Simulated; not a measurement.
# Bands by layer and vacuum level of the (100) face of CsCl-type AlCo (8-atom slab), part 2 of 4

Aim: the bands that angle-resolved photoemission would see on the (100) face of CsCl-type AlCo (8-atom slab), and the vacuum level.

DFT, PBE, plane-wave PAW, default files, scalar-relativistic.

So far. Step 2 (The crystal that the slab is cut from): At this lattice the functional leaves a pressure of 6.7 GPa, which widens the bands against the functional's own equilibrium. The starting moments died away, so the state found is non-magnetic. At the Fermi level the DOS is 0.61 states/eV a cell, and on the broadened curves Co 3d holds 78 % of the total there.

**3. Relaxing the atoms**

System of this step: AlCo. The cell holds 8 atoms: 4 Al and 4 Co. Its edges and angles: a = 2.819 Å, b = 2.819 Å, c = 25.868 Å, α = 90.0°, β = 90.0°, γ = 90.0°. It derives from AlCo. How the cell was made: stoichiometric; faces unlike. Regions: L1, 1 atom (1 Al); L2, 1 atom (1 Co); L3, 1 atom (1 Al); mid, 2 atoms (1 Co and 1 Al); rest, 3 atoms (2 Co and 1 Al). Vacuum lies along c.

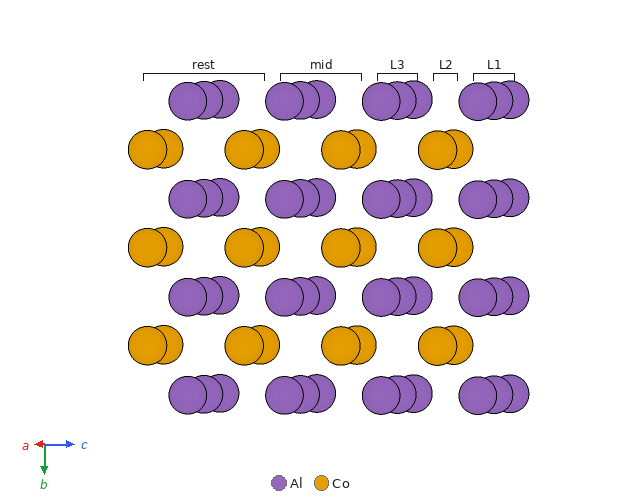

The cell of this step (aluminium purple, cobalt orange). 2×3×1 cells are drawn. Some periodic images of atoms are drawn too.

Levels and vacuum steps follow bond lengths, so the atoms are relaxed first. 3 atoms are held to stand for the bulk. A dipole correction cancels the field between unlike faces.

input.yaml reads:

```yaml
crystal:
  lattice:
    - [2.81940321, 0.0, 0.0]
    - [0.0, 2.81940321, 0.0]
    - [0.0, 0.0, 25.867911235]
  atoms:
    - { symbol: Al, position: [1.0, 1.0, 0.69073653] }
    - { symbol: Co, position: [0.5, 0.5, 0.636240378], spin: 2.0 }
    - { symbol: Al, position: [1.0, 1.0, 0.581744227] }
    - { symbol: Co, position: [0.5, 0.5, 0.527248076], spin: 2.0 }
    - { symbol: Al, position: [1.0, 1.0, 0.472751924] }
    - { symbol: Co, position: [0.5, 0.5, 0.418255773], spin: 2.0 }
    - { symbol: Al, position: [1.0, 1.0, 0.363759622] }
    - { symbol: Co, position: [0.5, 0.5, 0.30926347], spin: 2.0 }
magnetization:
  spin_polarized: true
kpoints:
  mp_grid: { grid: [10, 10, 1] }
scf:
  occupations: { method: fermi_dirac, width: 0.05 }
  n_extra_bands: 8
hamiltonian:
  xc: pbe
  pseudopotentials: { kind: paw }
output:
  forces: true
  write_potential: true
  volumetric_format: []
efield:
  axis: 3
  dipole_correction: true
relax:
  f_tol: 0.03
  max_steps: 45
  constraints: [{ sites: [5, 6, 7] }]
```

On the command line:

```sh
$ dft run input.yaml --threads 4 --pin off --max-ram 12288MiB --backend cpu --events-out ev --progress --plain --runs-dir out
```

Numbers of over 12 decimals in the logs are rounded to 6 here.

The program printed:

```text
Warning: the band count 48 (scf.n_extra_bands) hosts the net moment |M| = 8.0000 μB (N_el = 80) but caps the reachable moment at 2·n_bands − N_el = 16.0000 μB, below the 53 bands that the automatic rule leaves for it — a moment growing past the seed, or the majority channel's smearing tail, pins there with fewer empty majority states than that count leaves; raise or omit scf.n_extra_bands unless the cap is intended
[...]
Crystal: 8 atoms, lattice volume = 205.625 Å³
Basis set: ecut = 420 eV, 4067 PW (Γ), exchange–correlation on 40×40×360 points (8 copies of the dense FFT grid, shifted against one another)
Bands: 48, of which v1, the nominal top of the filled ones, is band 40 counted from 1 (39 counted from 0)
Symmetry: 8 space group operations
k-points: 21 of 100
[...]
Starting moments: Σ|m| = 8 μB on 4 of 8 sites
[...]
SCF iter   1: F=—  HF=-22650.900701 eV  |F-HF|=—  |Δ(HF+E_count)|=         —  Δρ=3.16e-2 (↑3.16e-2 ↓2.75e-2)  dr2=2.48e1  dr2_m=9.43e-1  M=5.769 μB ∫|m|=6.768 μB  β_m=1.00  ethr=3.10e-3  p=-0.000 e·Å  D=-2.04e-6 V/Å  ΔV_dip=0.00 eV  dr2_dipole=4.17e-1  V_vac-E_F(+/−)=7.71/7.71 eV  ⟨swp⟩=11.0  Hψ=11478  notcnv=0
[...]
efield: sawtooth ramp at fractional position 0.9500 (placed from the atoms, in the widest stretch of the axis that holds none; the zero of the levels goes with the place), width 0.1000; the density the first Hamiltonian is built on has a dipole p = -0.000 e·Å; the dipole correction subtracts the counter field D = -2.04e-6 V/Å, which shifts the + side's vacuum level by +0.00 eV against the − side's; the planar-averaged density in the ramp window peaks in size at 4.8e-6 e/Å³
[...]
spin=Collinear: LDOS preconditioning applied to the charge; magnetization (m = ρ↑ − ρ↓) channel mixes plain (no charge-response kernel on spin).
SCF iter   2: F=—  HF=-22651.054250 eV  |F-HF|=—  |Δ(HF+E_count)|=   1.54e-1  Δρ=1.45e-2 (↑1.45e-2 ↓1.17e-2)  dr2=3.72e0  dr2_m=9.91e-2  M=5.220 μB ∫|m|=6.484 μB  β_m=0.38  ethr=3.10e-3  p=0.078 e·Å  D=6.87e-2 V/Å  ΔV_dip=-1.78 eV  dr2_dipole=2.55e-1  V_vac-E_F(+/−)=4.43/6.21 eV  ⟨swp⟩=3.6  Hψ=3474  notcnv=1  defer=43
density mixer auto → msr1: a metal under ldos (density of states about μ 2.32 of a free-electron gas's, 38 screened modes)
SCF iter   3: F=—  HF=-22654.038974 eV  |F-HF|=—  |Δ(HF+E_count)|=    2.98e0  Δρ=1.63e-2 (↑1.63e-2 ↓5.44e-3)  dr2=2.97e0  dr2_m=1.52e-1  M=4.709 μB ∫|m|=6.062 μB  β_m=0.63  ethr=3.10e-3  p=0.087 e·Å  D=7.67e-2 V/Å  ΔV_dip=-1.98 eV  dr2_dipole=2.39e0  V_vac-E_F(+/−)=3.12/5.11 eV  ⟨swp⟩=4.1  Hψ=3516  notcnv=0  defer=44
[...]
SCF iter  24: F=-22656.418310 eV  HF=-22656.418316 eV  |F-HF|=6.44e-6  |Δ(HF+E_count)|=   7.63e-7  Δρ=3.90e-5 (↑3.90e-5 ↓2.73e-5)  dr2=7.56e-6  dr2_m=4.04e-7  M=2.010 μB ∫|m|=2.394 μB  ethr=1.40e-8  p=0.024 e·Å  D=2.14e-2 V/Å  ΔV_dip=-0.55 eV  dr2_dipole=1.18e-6  V_vac-E_F(+/−)=3.94/4.49 eV  ⟨swp⟩=10.8  Hψ=18075  notcnv=0
at 3 of the mixer's solves, the last at iteration 15, it left a direction of its history that read negative out of its fit and stepped the other way along it
SCF 1 converged in 24 iterations: F = -22656.418310 eV  dr2 = 7.56e-6
[...]
relax step   1: F+E_penalty+E_count = -22656.41830969 eV  Δ(F+E_penalty+E_count) = +0.000e0 eV  max|allowed force component| = 6.808e-1 eV/Å  Δτ_max = 0.0000 Å  (24 SCF iters, dr2 threshold 2.25e-5 eV, accepted)
[...]
Starting moments: Σ|m| = 8 μB on 4 of 8 sites; this step starts from the density that it was given
[...]
iter 1 solved again at ethr=5.92e-4 eV; its pass at ethr=3.10e-3 eV (dr2=4.74e-1 eV) is discarded
SCF iter   1: F=—  HF=-22656.316831 eV  |F-HF|=—  |Δ(HF+E_count)|=         —  Δρ=1.85e-2 (↑1.85e-2 ↓1.70e-2)  dr2=4.82e-1  dr2_m=5.67e-1  M=1.976 μB ∫|m|=2.373 μB  β_m=1.00  ethr=5.92e-4  p=0.024 e·Å  D=2.14e-2 V/Å  ΔV_dip=-0.55 eV  dr2_dipole=1.79e-1  V_vac-E_F(+/−)=3.98/4.53 eV  ⟨swp⟩=1.3  Hψ=9594  notcnv=0  defer=22
efield: sawtooth ramp at fractional position 0.9500 (handed on by an earlier solve), width 0.1000; the density the first Hamiltonian is built on has a dipole p = 0.024 e·Å; the dipole correction subtracts the counter field D = 2.14e-2 V/Å, which shifts the + side's vacuum level by -0.55 eV against the − side's; the planar-averaged density in the ramp window peaks in size at 7.2e-6 e/Å³
[...]
SCF iter   2: F=—  HF=-22656.462121 eV  |F-HF|=—  |Δ(HF+E_count)|=   1.45e-1  Δρ=2.48e-3 (↑2.35e-3 ↓2.48e-3)  dr2=9.16e-2  dr2_m=6.27e-4  M=1.987 μB ∫|m|=2.372 μB  β_m=0.30  ethr=5.92e-4  p=0.023 e·Å  D=2.04e-2 V/Å  ΔV_dip=-0.53 eV  dr2_dipole=4.24e-2  V_vac-E_F(+/−)=3.99/4.52 eV  ⟨swp⟩=2.0  Hψ=2969  notcnv=0  defer=34
[...]
SCF iter   9: F=-22656.462908 eV  HF=-22656.462941 eV  |F-HF|=3.30e-5  |Δ(HF+E_count)|=   5.14e-6  Δρ=6.93e-5 (↑5.88e-5 ↓6.93e-5)  dr2=2.83e-5  dr2_m=1.02e-6  M=1.974 μB ∫|m|=2.367 μB  ethr=1.59e-8  p=0.025 e·Å  D=2.18e-2 V/Å  ΔV_dip=-0.56 eV  dr2_dipole=6.66e-6  V_vac-E_F(+/−)=3.91/4.48 eV  ⟨swp⟩=10.5  Hψ=17984  notcnv=0
SCF 2 converged in 9 iterations: F = -22656.462908 eV  dr2 = 2.83e-5
relax step   2: F+E_penalty+E_count = -22656.46290805 eV  Δ(F+E_penalty+E_count) = -4.460e-2 eV  max|allowed force component| = 4.162e-1 eV/Å  Δτ_max = 0.1182 Å  (9 SCF iters, dr2 threshold 2.90e-5 eV, accepted)
[...]
SCF iter  12: F=-22656.479185 eV  HF=-22656.479194 eV  |F-HF|=8.62e-6  |Δ(HF+E_count)|=   4.08e-7  Δρ=2.25e-5 (↑1.38e-5 ↓2.25e-5)  dr2=7.13e-6  dr2_m=1.34e-7  M=1.937 μB ∫|m|=2.337 μB  ethr=5.75e-9  p=0.028 e·Å  D=2.42e-2 V/Å  ΔV_dip=-0.63 eV  dr2_dipole=2.03e-6  V_vac-E_F(+/−)=3.84/4.47 eV  ⟨swp⟩=9.9  Hψ=16927  notcnv=0
SCF 3 converged in 12 iterations: F = -22656.479185 eV  dr2 = 7.13e-6
relax step   3: F+E_penalty+E_count = -22656.47918546 eV  Δ(F+E_penalty+E_count) = -1.628e-2 eV  max|allowed force component| = 9.377e-2 eV/Å  Δτ_max = 0.1076 Å  (12 SCF iters, dr2 threshold 1.08e-5 eV, accepted)
SCF iter   1: F=—  HF=-22656.479085 eV  |F-HF|=—  |Δ(HF+E_count)|=         —  Δρ=1.74e-3 (↑1.74e-3 ↓1.62e-3)  dr2=2.39e-3  dr2_m=5.04e-3  M=1.948 μB ∫|m|=2.346 μB  β_m=1.00  ethr=3.20e-5  p=0.028 e·Å  D=2.42e-2 V/Å  ΔV_dip=-0.63 eV  dr2_dipole=2.57e-4  V_vac-E_F(+/−)=3.84/4.46 eV  ⟨swp⟩=2.9  Hψ=4189  notcnv=0  defer=33
[...]
SCF iter  11: F=-22656.479898 eV  HF=-22656.479898 eV  |F-HF|=6.84e-9  |Δ(HF+E_count)|=   1.87e-8  Δρ=9.44e-7 (↑9.44e-7 ↓8.92e-7)  dr2=1.09e-8  dr2_m=5.30e-10  M=1.949 μB ∫|m|=2.351 μB  ethr=5.40e-11  p=0.030 e·Å  D=2.60e-2 V/Å  ΔV_dip=-0.67 eV  dr2_dipole=7.84e-10  V_vac-E_F(+/−)=3.80/4.47 eV  ⟨swp⟩=7.6  Hψ=13717  notcnv=0
SCF 4 converged in 11 iterations: F = -22656.479898 eV  dr2 = 1.09e-8
relax step   4: F+E_penalty+E_count = -22656.47989761 eV  Δ(F+E_penalty+E_count) = -7.121e-4 eV  max|allowed force component| = 6.766e-3 eV/Å  Δτ_max = 0.0118 Å  (11 SCF iters, accepted)
NSCF: frozen V_eff on 21 k-points
the band table was solved once a step of the walk had ended and its energy, with any forces and stress, was formed, with the checks that follow a solve (10111 applications of the Hamiltonian). They found nothing against the state; the energy, forces and stress were not computed again (output.eigenvalues in the input reference)
WARN: The output density's exchange-correlation potential varies sharply where the density is thin. Do not read a vacuum level from v_tot or v_xc, or from such a field of the output density. On a cell that repeats whose density bears no net charge and no dipole along the vacuum's axis use v_es (v_loc + v_h of the components); under efield.dipole_correction with no amplitude use v_es + v_field, which holds any externa [...]
an SCF from ferrimagnetic starting moments (0.00, -2.00, 0.00, 2.00, 0.00, 2.00, 0.00, 2.00 Bohr magnetons, atom by atom) was not made, so that it is not known whether that order lies lower: the deck asks for what bars it, or types moments that do (magnetization.spin_polarized, in the input reference, names some of the keys), or the run goes by scf.lower_state_search: light, the default, which as a rule tries one only behind a close that has lost an order of both signs, or on which an open d or half-filled 4f shell of a PAW file has lost a moment that was set nearer to Hund's than to what is left; [rest of the remark cut]
SCF converged after 11 iterations
Magnetization: 1.9488 μB (40.9744 up, 39.0256 down)
Absolute magnetization: 2.3594 μB (∫|ρ↑−ρ↓|, with the PAW one-centre terms)
[...]
Per-site moments (μB) at R_I (Å): [(0.00921992, 0.993747), (0.424564, 0.993747), (-0.011095, 1.018028), (0.130926, 1.018028), (-0.00767441, 1.017608), (0.109394, 1.007191), (-0.032291, 1.007191), (1.297234, 1.007191)]
Free energy (F): -22656.479898 eV
[...]
Internal energy: -22656.438315 eV  (E = F + TS)
E sigma→0 (E₀):  -22656.459106 eV
Entropy (-TS):   -0.041583 eV (-5.198 meV/atom)
Fermi energy:    4.332945 eV
Dipole field:    D = 0.025949 V/Å  (p = 0.029487 e·Å, saw-weighted, corrected)
Work function:   Φ+ = 3.7954 eV   Φ− = 4.4667 eV
Levels:          The Fermi level and band energies are counted from a zero that moves with the ramp; work functions are not
[...]
--- Forces (eV/Å), atoms counted from 1 ---
  atom   1  Al     0.00000000     0.00000000     0.00377654
  atom   2  Co     0.00000000     0.00000000    -0.00600313
  atom   3  Al    -0.00000000     0.00000000     0.00606367
  atom   4  Co    -0.00000000     0.00000000    -0.00676645
  atom   5  Al     0.00000000     0.00000000     0.00648989
  atom   6  Co    -0.00000000     0.00000000     0.61520680
  atom   7  Al    -0.00000000     0.00000000    -0.30075999
  atom   8  Co    -0.00000000     0.00000000    -0.31797358
  max |Σ_I F_I| component: 3.37e-5 eV/Å
--- Band table (eV; the first three rows and the last of 42) ---
  k-point 0 ↑: bands = [... 36 lower, 3.3714, 3.4846, 3.4846, 3.6085, 3.6554, 3.6599, 4.7650, 6.1419, ... 4 higher]
  k-point 1 ↑: bands = [... 36 lower, 3.3490, 3.4597, 3.4925, 3.5187, 3.5676, 3.7475, 4.9002, 6.3305, ... 4 higher]
  k-point 2 ↑: bands = [... 36 lower, 3.2339, 3.2976, 3.3514, 3.5268, 3.6834, 3.9570, 5.2325, 6.6411, ... 4 higher]
  k-point 20 ↓: bands = [... 36 lower, 4.3145, 4.4617, 4.6752, 5.1338, 5.4493, 5.4493, 6.8634, 7.0493, ... 4 higher]
--- Relaxed structure (4 steps of the walk, 4 accepted, 0 SCFs on fresh bases) ---
  F+E_penalty+E_count = -22656.47989761 eV   max|allowed force component| = 6.766e-3 eV/Å
  atoms:
    - { symbol: Al, position: [1.0, 1.0, 0.697709] }
    - { symbol: Co, position: [0.5, 0.5, 0.645425] }
    - { symbol: Al, position: [1.0, 1.0, 0.586986] }
    - { symbol: Co, position: [0.5, 0.5, 0.530749] }
    - { symbol: Al, position: [1.0, 1.0, 0.474426] }
    - { symbol: Co, position: [0.5, 0.5, 0.418256] }
    - { symbol: Al, position: [1.0, 1.0, 0.363759622] }
    - { symbol: Co, position: [0.5, 0.5, 0.30926347] }
```

The job ended after 60 s (4 threads of Intel Xeon Platinum 8259CL at 2.50GHz (Skylake/Cascade Lake), shared host; peak memory 0.81 GiB; 3.8 min of CPU time).

The steps of the relaxation:

| step | energy less that of the first step (eV) | largest force component (eV/Å) |
| --- | --- | --- |
| 1 | 0.0000 | 0.6808 |
| 2 | -0.0446 | 0.4162 |
| 3 | -0.0609 | 0.0938 |
| 4 | -0.0616 | 0.0068 |

Forces are held to the 8 operations that the run works with; a distortion that breaks them can't arise in this run.

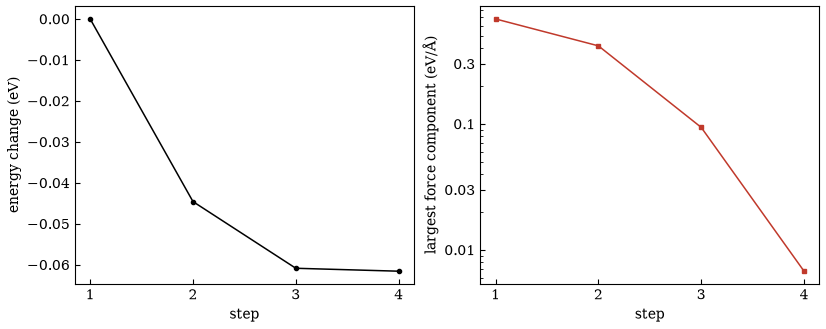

Energy and largest force along the relaxation.

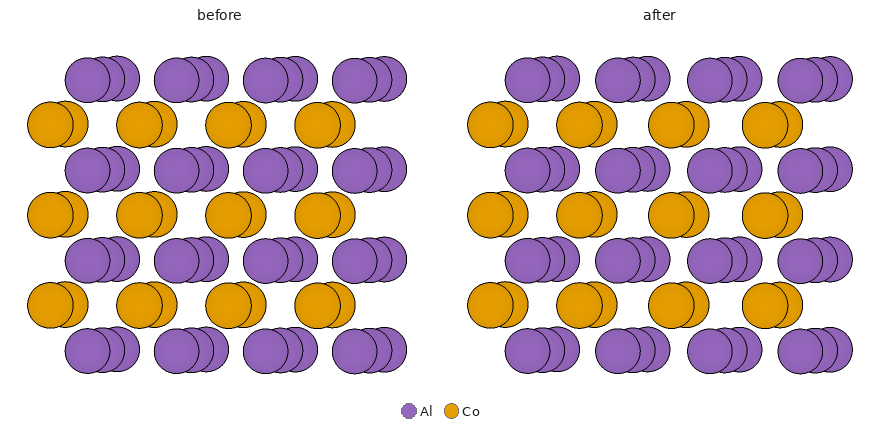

The structure before and after the relaxation, drawn at the same scale.

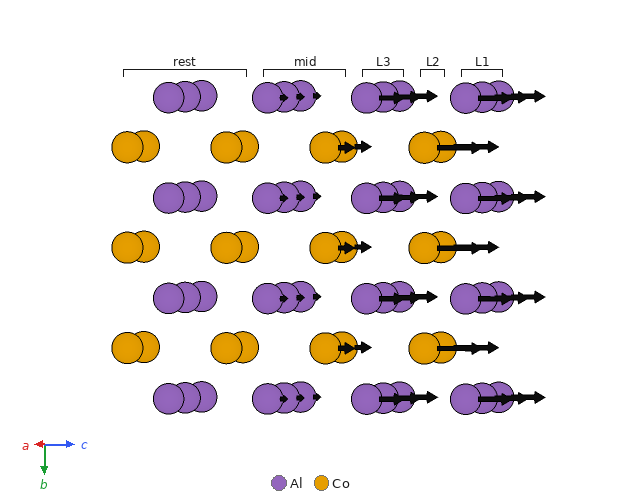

Displacements in the relaxation, exaggerated; the longest in the cell stands for 0.24 Å. 2×3×1 cells are drawn. Some periodic images of atoms are drawn too.

The atoms that moved most (Å):

| atom | dx | dy | dz | length |
| --- | --- | --- | --- | --- |
| Co2 | 0.000 | 0.000 | 0.238 | 0.238 |
| Al1 | 0.000 | 0.000 | 0.180 | 0.180 |
| Al3 | 0.000 | 0.000 | 0.136 | 0.136 |
| Co4 | 0.000 | 0.000 | 0.091 | 0.091 |
| Al5 | 0.000 | 0.000 | 0.043 | 0.043 |

This step gave:

| Quantity | Value |
| --- | --- |
| free energy | -22656.4799 eV |
| energy at zero smearing | -22656.4591 eV |
| smearing term TS | 0.04158 eV |
| Fermi energy | 4.333 eV |
| magnetization | 1.949 μB |
| absolute magnetization | 2.359 μB |
| site moments | 0.009220, 0.4246, -0.01110, 0.1309, -0.007674, 0.1094, -0.03229, 1.297 μB |
| symmetry operations | 8 |
| work function, upper face | 3.795 eV |
| work function, lower face | 4.467 eV |

The relaxation ends 7.7 meV an atom lower, with a largest force component of 0.0068 eV/Å on the free atoms.

[end of part 2 of 4]

[Logs are printed without paths, hosts, clocks, repeated set-up lines and the standing remarks that a program may print on its own settings, such as how far it seeks lower states.]

[Hosts, paths, dates, database ids (printed as entryN), source tags and the programs' standing remarks are cut or masked in the printed files.]

[Maps of the electrostatic potential energy from the program leave out the sawtooth potential of an applied field or a dipole correction, so their vacuum need not be flat; work functions include it.]
